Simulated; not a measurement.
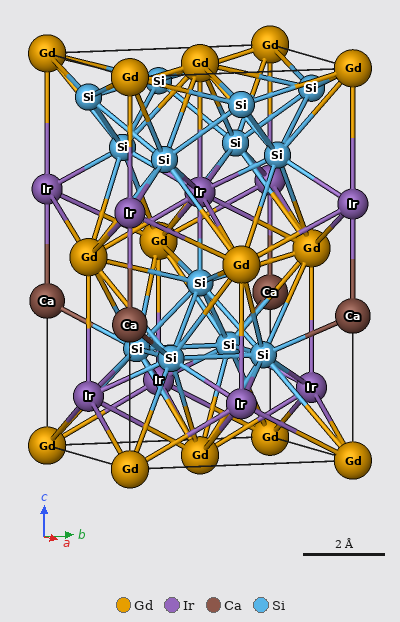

Figure 1. The structure as given in the input (ball-and-stick view of the cell of the calculation, seen slightly off an axis). An atom can appear more than once, as a periodic image.

Single-point calculation of CaGd₄Ir₄Si₁₁ (part 1 of 2)

- system: CaGd₄Ir₄Si₁₁ (defect cell, 20 atoms in the cell)
- method: DFT, PBEsol, plane waves, PAW, spin-polarised

The structure derives from a Materials Project entry. Figures and captions count atoms from 1; the log counts them from 0 in places.

Input file:
```yaml
crystal:
  lattice:
    - [4.1634515015, -4.1634515015, 0.0]
    - [-4.1634515015, -4.1634515015, 0.0]
    - [0.0, 0.0, -9.7651185638]
  atoms:
    - { symbol: Gd, position: [0.0, 0.0, 0.9996913866], spin: 7.57 }
    - { symbol: Gd, position: [0.5, 0.0, 0.5104911996], spin: 7.57 }
    - { symbol: Gd, position: [0.5, 0.5, 0.9938822579], spin: 7.57 }
    - { symbol: Gd, position: [0.0, 0.5, 0.5104911996], spin: 7.57 }
    - { symbol: Ir, position: [0.0, 0.0, 0.6538524009] }
    - { symbol: Ir, position: [0.5, 0.0, 0.1557832628] }
    - { symbol: Ir, position: [0.5, 0.5, 0.6650553966] }
    - { symbol: Ir, position: [0.0, 0.5, 0.1557832628] }
    - { symbol: Ca, position: [0.0, 0.0, 0.3684704039] }
    - { symbol: Si, position: [0.5, 0.0, 0.9186840057] }
    - { symbol: Si, position: [0.5, 0.5, 0.4337276205] }
    - { symbol: Si, position: [0.0, 0.5, 0.9186840057] }
    - { symbol: Si, position: [0.2929619755, 0.2929619755, 0.2581795408] }
    - { symbol: Si, position: [0.753455681, 0.246544319, 0.7691463585] }
    - { symbol: Si, position: [0.7070380245, 0.7070380245, 0.2581795408] }
    - { symbol: Si, position: [0.246544319, 0.753455681, 0.7691463585] }
    - { symbol: Si, position: [0.7070380245, 0.2929619755, 0.2581795408] }
    - { symbol: Si, position: [0.246544319, 0.246544319, 0.7691463585] }
    - { symbol: Si, position: [0.2929619755, 0.7070380245, 0.2581795408] }
    - { symbol: Si, position: [0.753455681, 0.753455681, 0.7691463585] }
basis:
  ecutwfc: 420
  xc_grid: 2
kpoints:
  mp_grid: { grid: [4, 4, 2], shift: [0.5, 0.5, 0.5] }
hamiltonian:
  xc: pbesol
scf:
  occupations: { method: fermi_dirac, width: 0.01 }
  lower_state_search: "off"
output:
  forces: true
  eigenvalues: true
magnetization:
  spin_polarized: true
```

Launched with:
```bash
dft run input.yaml --threads 8 --pin off --max-ram 14336MiB --backend cpu --events-out ev --progress --plain --runs-dir out
```

The program's output:
```
Engine: dft, x86_64-unknown-linux-gnu
Pseudopotentials: kind: paw
Pseudopotential: Gd, paw, valence charge 18, recommended cutoff 420 eV (normal), Gd.paw
Pseudopotential: Ir, paw, valence charge 17, recommended cutoff 420 eV (normal), Ir.paw
Pseudopotential: Ca, paw, valence charge 10, recommended cutoff 420 eV (normal), Ca.paw
Pseudopotential: Si, paw, valence charge 4, recommended cutoff 420 eV (normal), Si.paw
Functional definition: PBEsol
  exchange = pbesol_x
  correlation = pbesol_c
Crystal: 20 atoms, lattice volume = 338.544 Å³
Basis set: ecut = 420 eV, 6557 PW (Γ), exchange–correlation on 80×80×144 points (8 copies of the dense FFT grid, shifted against one another)
Bands: 135, of which v1, the nominal top of the filled ones, is band 97 counted from 1 (96 counted from 0)
Symmetry: 8 space group operations
Space group: P4mm (ITA 99), of the structure as read, at distance tolerance 7.0e-5 Å
Magnetic group: BNS 99.163 (UNI 823), of the structure as read, at distance tolerance 7.0e-5 Å
k-points: 3 of 32 (time reversal used)
Non-local potential: Gd, projectors of the file, l = 0: 3, l = 1: 2, l = 2: 2, l = 3: 3
Non-local potential: Ir, projectors of the file, l = 0: 3, l = 1: 2, l = 2: 2, l = 3: 1
Non-local potential: Ca, projectors of the file, l = 0: 3, l = 1: 2, l = 2: 2
Non-local potential: Si, projectors of the file, l = 0: 2, l = 1: 2, l = 2: 2
PAW form: soft (Blöchl's): semilocal exchange-correlation on the pseudo side does not see the compensation charge
PAW frozen core: Gd, regenerated for the run's functional, and the local potential with it (the file was generated under x = pbe(κ = 0.804, μ = 0.2195149727645171), c = pbe(β = 0.06672455060314922))
PAW frozen core: Ir, regenerated for the run's functional, and the local potential with it (the file was generated under x = pbe(κ = 0.804, μ = 0.2195149727645171), c = pbe(β = 0.06672455060314922))
PAW frozen core: Ca, regenerated for the run's functional, and the local potential with it (the file was generated under x = pbe(κ = 0.804, μ = 0.2195149727645171), c = pbe(β = 0.06672455060314922))
PAW frozen core: Si, regenerated for the run's functional, and the local potential with it (the file was generated under x = pbe(κ = 0.804, μ = 0.2195149727645171), c = pbe(β = 0.06672455060314922))
PAW one-centre angular grid: Gd, 590 points (default); XC on 64 Gauss nodes
PAW one-centre angular grid: Ir, 590 points (default); XC on 64 Gauss nodes
PAW one-centre angular grid: Ca, 110 points (default); XC on 64 Gauss nodes
PAW one-centre angular grid: Si, 110 points (default); XC on 64 Gauss nodes
Initial density: superposition of atomic densities (chi_scale 0.1, normalization cell, long waves kept (reshape's long-wave potential 0.15 eV rms))
Starting moments: Σ|m| = 30.28 μB on 4 of 20 sites
Initial wavefunctions: pseudopotential atomic-orbital guess
Functional: x = pbesol(κ = 0.804, μ = 0.12345679012345678), c = pbesol(β = 0.046)
SCF iter   1: F=—  HF=-92767.360759 eV  |F-HF|=—  |Δ(HF+E_count)|=         —  Δρ=3.60e-1 (↑1.61e-1 ↓3.60e-1)  dr2=1.19e3  dr2_m=8.37e1  M=16.726 μB ∫|m|=17.032 μB  β_m=0.03  ethr=3.10e-3  ⟨swp⟩=7.0  Hψ=3591  notcnv=0  defer=29
Mixer restart at iter 1: flushing history
preconditioner: auto → Kerker (q_TF=auto, 2.487 Å⁻¹)  [metal: Δε(μ)=0.017 eV  Ē_g=9.306 eV  σ=0.010 eV  W_gap=0.40  n_scr=98 (ndim 8)  ℏωp=24.9 eV  f_vac=0.000  D(μ)=23.98/eV (n_scr^D=270)]
spin=Collinear: Kerker preconditioning applied to the charge; magnetization (m = ρ↑ − ρ↓) channel mixes plain (no charge-response kernel on spin).
SCF iter   2: F=—  HF=-92758.158079 eV  |F-HF|=—  |Δ(HF+E_count)|=    9.20e0  Δρ=2.07e-1 (↑1.47e-1 ↓2.07e-1)  dr2=3.59e2  dr2_m=4.82e1  M=22.673 μB ∫|m|=23.319 μB  β_m=0.00  ethr=3.10e-3  ⟨swp⟩=3.2  Hψ=1565  notcnv=0  defer=121
Mixer restart at iter 2: flushing history
SCF iter   3: F=—  HF=-92757.188219 eV  |F-HF|=—  |Δ(HF+E_count)|=   9.70e-1  Δρ=1.62e-1 (↑1.46e-1 ↓1.62e-1)  dr2=2.43e2  dr2_m=4.09e1  M=23.506 μB ∫|m|=24.409 μB  β_m=0.01  ethr=3.10e-3  ⟨swp⟩=2.0  Hψ=957  notcnv=0  defer=115
Mixer restart at iter 3: flushing history
SCF iter   4: F=—  HF=-92755.828006 eV  |F-HF|=—  |Δ(HF+E_count)|=    1.36e0  Δρ=1.43e-1 (↑1.43e-1 ↓1.35e-1)  dr2=1.28e2  dr2_m=4.60e1  M=26.262 μB ∫|m|=26.894 μB  β_m=0.03  ethr=3.10e-3  ⟨swp⟩=1.5  Hψ=762  notcnv=0  defer=115
Mixer restart at iter 4: flushing history
SCF iter   5: F=—  HF=-92754.254334 eV  |F-HF|=—  |Δ(HF+E_count)|=    1.57e0  Δρ=1.38e-1 (↑1.38e-1 ↓1.38e-1)  dr2=8.85e1  dr2_m=5.18e1  M=27.005 μB ∫|m|=28.305 μB  β_m=0.78  ethr=3.10e-3  ⟨swp⟩=1.7  Hψ=1015  notcnv=0  defer=115
Mixer restart at iter 5: flushing history
SCF iter   6: F=—  HF=-92743.735054 eV  |F-HF|=—  |Δ(HF+E_count)|=    1.05e1  Δρ=6.15e-2 (↑4.33e-2 ↓6.15e-2)  dr2=3.19e1  dr2_m=6.60e0  M=27.024 μB ∫|m|=28.407 μB  β_m=0.19  ethr=3.10e-3  ⟨swp⟩=3.8  Hψ=1557  notcnv=0  defer=115
Mixer restart at iter 6: flushing history
SCF iter   7: F=—  HF=-92743.393568 eV  |F-HF|=—  |Δ(HF+E_count)|=   3.41e-1  Δρ=5.29e-2 (↑3.65e-2 ↓5.29e-2)  dr2=2.58e1  dr2_m=4.68e0  M=27.027 μB ∫|m|=28.415 μB  β_m=0.34  ethr=3.10e-3  ⟨swp⟩=2.2  Hψ=984  notcnv=0  defer=110
Mixer restart at iter 7: flushing history
SCF iter   8: F=—  HF=-92743.332950 eV  |F-HF|=—  |Δ(HF+E_count)|=   6.06e-2  Δρ=3.90e-2 (↑2.66e-2 ↓3.90e-2)  dr2=1.87e1  dr2_m=2.26e0  M=26.996 μB ∫|m|=28.326 μB  β_m=0.68  ethr=3.10e-3  ⟨swp⟩=2.0  Hψ=839  notcnv=0  defer=110
Mixer restart at iter 8: flushing history
SCF iter   9: F=—  HF=-92744.651973 eV  |F-HF|=—  |Δ(HF+E_count)|=    1.32e0  Δρ=1.99e-2 (↑1.41e-2 ↓1.99e-2)  dr2=1.05e1  dr2_m=3.28e-1  M=26.949 μB ∫|m|=28.157 μB  β_m=1.00  ethr=3.10e-3  ⟨swp⟩=2.5  Hψ=953  notcnv=0  defer=110
SCF iter  10: F=—  HF=-92747.799079 eV  |F-HF|=—  |Δ(HF+E_count)|=    3.15e0  Δρ=1.03e-2 (↑6.33e-3 ↓1.03e-2)  dr2=2.79e0  dr2_m=3.57e-2  M=27.005 μB ∫|m|=28.276 μB  β_m=0.30  ethr=3.10e-3  ⟨swp⟩=3.3  Hψ=1373  notcnv=0  defer=110
Mixer restart at iter 10: flushing history
spin-set hold released at iteration 10 (site moments contracting): the magnetisation degrees of freedom join the quasi-Newton model from the next iteration; the mixer history was flushed
SCF iter  11: F=—  HF=-92750.508948 eV  |F-HF|=—  |Δ(HF+E_count)|=    2.71e0  Δρ=8.65e-3 (↑4.37e-3 ↓8.65e-3)  dr2=1.04e0  dr2_m=4.26e-2  M=27.016 μB ∫|m|=28.357 μB  β_m=0.65  ethr=1.44e-3  ⟨swp⟩=2.3  Hψ=1299  notcnv=0  defer=111
SCF iter  12: F=—  HF=-92756.887929 eV  |F-HF|=—  |Δ(HF+E_count)|=    6.38e0  Δρ=1.45e-1 (↑3.35e-2 ↓1.45e-1)  dr2=1.18e2  dr2_m=1.53e1  M=23.266 μB ∫|m|=23.896 μB  β_m=0.39  ethr=5.35e-4  ⟨swp⟩=5.2  Hψ=2246  notcnv=0  defer=102  recentre
SCF iter  13: F=—  HF=-92753.414340 eV  |F-HF|=—  |Δ(HF+E_count)|=    3.47e0  Δρ=1.55e-2 (↑4.13e-3 ↓1.55e-2)  dr2=1.44e0  dr2_m=1.19e-1  M=27.482 μB ∫|m|=28.665 μB  β_m=0.31  ethr=5.35e-4  ⟨swp⟩=4.5  Hψ=1868  notcnv=0  defer=118
SCF iter  14: F=—  HF=-92753.217916 eV  |F-HF|=—  |Δ(HF+E_count)|=   1.96e-1  Δρ=1.06e-2 (↑2.03e-3 ↓1.06e-2)  dr2=5.39e-1  dr2_m=7.93e-2  M=27.422 μB ∫|m|=28.597 μB  β_m=0.47  ethr=5.35e-4  ⟨swp⟩=3.3  Hψ=1420  notcnv=0  defer=107
SCF iter  15: F=—  HF=-92753.153862 eV  |F-HF|=—  |Δ(HF+E_count)|=   6.41e-2  Δρ=6.96e-3 (↑1.32e-3 ↓6.96e-3)  dr2=2.18e-1  dr2_m=3.80e-2  M=27.363 μB ∫|m|=28.557 μB  β_m=0.73  ethr=2.78e-4  ⟨swp⟩=2.5  Hψ=991  notcnv=0  defer=107
SCF iter  16: F=—  HF=-92753.122266 eV  |F-HF|=—  |Δ(HF+E_count)|=   3.16e-2  Δρ=3.71e-3 (↑6.97e-4 ↓3.71e-3)  dr2=6.60e-2  dr2_m=1.05e-2  M=27.277 μB ∫|m|=28.515 μB  β_m=0.73  ethr=1.12e-4  ⟨swp⟩=3.3  Hψ=1016  notcnv=0  defer=102
SCF iter  17: F=—  HF=-92753.119107 eV  |F-HF|=—  |Δ(HF+E_count)|=   3.16e-3  Δρ=2.84e-3 (↑7.70e-4 ↓2.84e-3)  dr2=4.10e-2  dr2_m=5.93e-3  M=27.304 μB ∫|m|=28.520 μB  β_m=0.55  ethr=3.40e-5  ⟨swp⟩=2.5  Hψ=1156  notcnv=0  defer=102
SCF iter  18: F=—  HF=-92753.113212 eV  |F-HF|=—  |Δ(HF+E_count)|=   5.89e-3  Δρ=1.72e-3 (↑4.50e-4 ↓1.72e-3)  dr2=1.18e-2  dr2_m=2.89e-3  M=27.256 μB ∫|m|=28.495 μB  β_m=0.77  ethr=2.11e-5  ⟨swp⟩=2.5  Hψ=1197  notcnv=0  defer=102
SCF iter  19: F=—  HF=-92753.111445 eV  |F-HF|=—  |Δ(HF+E_count)|=   1.77e-3  Δρ=1.44e-4 (↑1.25e-4 ↓1.44e-4)  dr2=2.84e-4  dr2_m=2.24e-5  M=27.237 μB ∫|m|=28.476 μB  β_m=0.79  ethr=6.06e-6  ⟨swp⟩=2.7  Hψ=1387  notcnv=0  defer=102
SCF iter  20: F=—  HF=-92753.111458 eV  |F-HF|=—  |Δ(HF+E_count)|=   1.29e-5  Δρ=2.60e-4 (↑5.42e-5 ↓2.60e-4)  dr2=4.20e-4  dr2_m=4.34e-5  M=27.247 μB ∫|m|=28.476 μB  β_m=0.79  ethr=1.47e-7  ⟨swp⟩=2.0  Hψ=1293  notcnv=0  defer=102
SCF iter  21: F=—  HF=-92753.111432 eV  |F-HF|=—  |Δ(HF+E_count)|=   2.57e-5  Δρ=7.60e-5 (↑3.68e-5 ↓7.60e-5)  dr2=5.53e-5  dr2_m=2.00e-6  M=27.238 μB ∫|m|=28.474 μB  β_m=0.70  ethr=1.47e-7  ⟨swp⟩=2.0  Hψ=1274  notcnv=0  defer=102
SCF iter  22: F=—  HF=-92753.111329 eV  |F-HF|=—  |Δ(HF+E_count)|=   1.04e-4  Δρ=1.66e-5 (↑7.97e-6 ↓1.66e-5)  dr2=3.59e-6  dr2_m=1.29e-7  M=27.242 μB ∫|m|=28.475 μB  β_m=0.67  ethr=2.85e-8  ⟨swp⟩=2.0  Hψ=1264  notcnv=0  defer=102
SCF iter  23: F=—  HF=-92753.111329 eV  |F-HF|=—  |Δ(HF+E_count)|=   2.08e-7  Δρ=4.38e-6 (↑3.07e-6 ↓4.38e-6)  dr2=3.29e-7  dr2_m=1.11e-8  M=27.242 μB ∫|m|=28.475 μB  β_m=0.81  ethr=1.85e-9  ⟨swp⟩=2.0  Hψ=1091  notcnv=0  defer=102
SCF iter  24: F=—  HF=-92753.111329 eV  |F-HF|=—  |Δ(HF+E_count)|=   3.03e-8  Δρ=5.85e-6 (↑3.03e-6 ↓5.85e-6)  dr2=4.47e-7  dr2_m=1.25e-8  M=27.241 μB ∫|m|=28.474 μB  β_m=0.81  ethr=1.70e-10  ⟨swp⟩=2.0  Hψ=1194  notcnv=0  defer=102
SCF iter  25: F=-92753.111329 eV  HF=-92753.111329 eV  |F-HF|=3.97e-8  |Δ(HF+E_count)|=   5.48e-8  Δρ=1.55e-6 (↑8.01e-7 ↓1.55e-6)  dr2=4.43e-8  dr2_m=9.67e-10  M=27.241 μB ∫|m|=28.474 μB  ethr=5.15e-11  ⟨swp⟩=11.3  Hψ=4267  notcnv=0
SCF 1 converged in 25 iterations: F = -92753.111329 eV  dr2 = 4.43e-8
  greatest PAW one-centre occupation: 1.000 electrons in one spin orbital (limit 2), on the Ir atom at site 6 (counted from 0), in its partial waves of l = 0
```

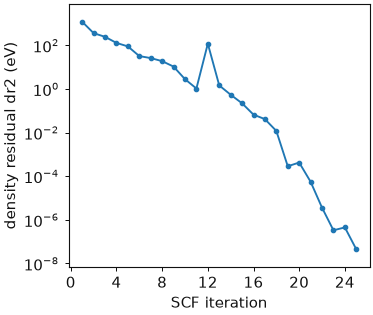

Figure 2. Convergence of the self-consistent field: density residual dr2 against the SCF iteration. The residual comes down, with one marked jump up, by a factor of about 100, at step 12.

```
SCF converged after 25 iterations
Magnetization: 27.2413 μB (110.6207 up, 83.3793 down)
Absolute magnetization: 28.4761 μB (∫|ρ↑−ρ↓|, with the PAW one-centre terms)
Spin contamination: 0.6256 ħ² per cell (⟨S²⟩ above its minimum at these occupations)
Per-site moments (μB) at R_I (Å): [(6.888580832097937, 1.2568026740773621), (6.896661440051693, 1.2531497809843744), (6.856029890135446, 1.2516088732731503), (6.896661440051693, 1.2531497809843744), (-0.025563016262944948, 0.965828485808742), (-0.03060319123948411, 0.9550622222502896), (-0.02032840932146432, 0.9318140537956306), (-0.030603191239483983, 0.9550622222502896), (-0.007179619224135272, 1.0999860202935308), (-0.023316968252678524, 0.9550622222502896), (-0.018415042881530636, 0.9318140537956306), (-0.02331696825267697, 0.9550622222502896), (-0.02038730642427662, 0.9639961509651198), (-0.019045307173033738, 0.965828485808742), (-0.020387306424276504, 0.9639961509651198), (-0.019045307173033668, 0.965828485808742), (-0.020387306424276264, 0.9639961509651198), (-0.019045307173033325, 0.9658284858087423), (-0.020387306424276365, 0.9639961509651198), (-0.019045307173033668, 0.965828485808742)]
Free energy (F): -92753.111329 eV
Harris-Foulkes:  -92753.111329 eV  (|F-HF|=3.97e-8)
Internal energy: -92753.106273 eV  (E = F + TS)
E sigma→0 (E₀):  -92753.108801 eV
Entropy (-TS):   -0.005056 eV (-0.253 meV/atom)
Fermi energy:    14.757939 eV
--- Per-component energies (eV) ---
  E_band       = -696.327467
  E_kinetic    = 4878.202531
  E_local      = -16863.998136  (includes V_loc(G=0)·N_el)
  E_nonlocal   = 1832.206966
  E_hartree    = 6924.882819
  E_xc         = -2756.506192
  E_vxc        = -2929.001968  (∫ρ·V_xc dr)
  E_paw        = -68075.196729  (= ΣΔE_a)
  E_vpaw       = -1463.508779  (= ΣTr[D̂ρ^β])
  E_aug_tail   = 0.000324  (compensation charges beyond the density's cutoff)
  E_ewald      = -18696.869640
  E_core_change = 4.171784  (= ΣΔE_core)
  E_smearing   = -0.005056  (= −TS)
  E_closure    = 0.000000  (closes the sum)
  Σ components = -92753.111329   (vs F -92753.111329, Δ=0.00e0)
```

Cost: the run behind this (20 atoms in its input) needed 8.7 s of wall time on 8 threads of AMD EPYC 7R43 (Zen 3), with a peak memory of 1.6 GiB. The host was shared, and the program was a development build.
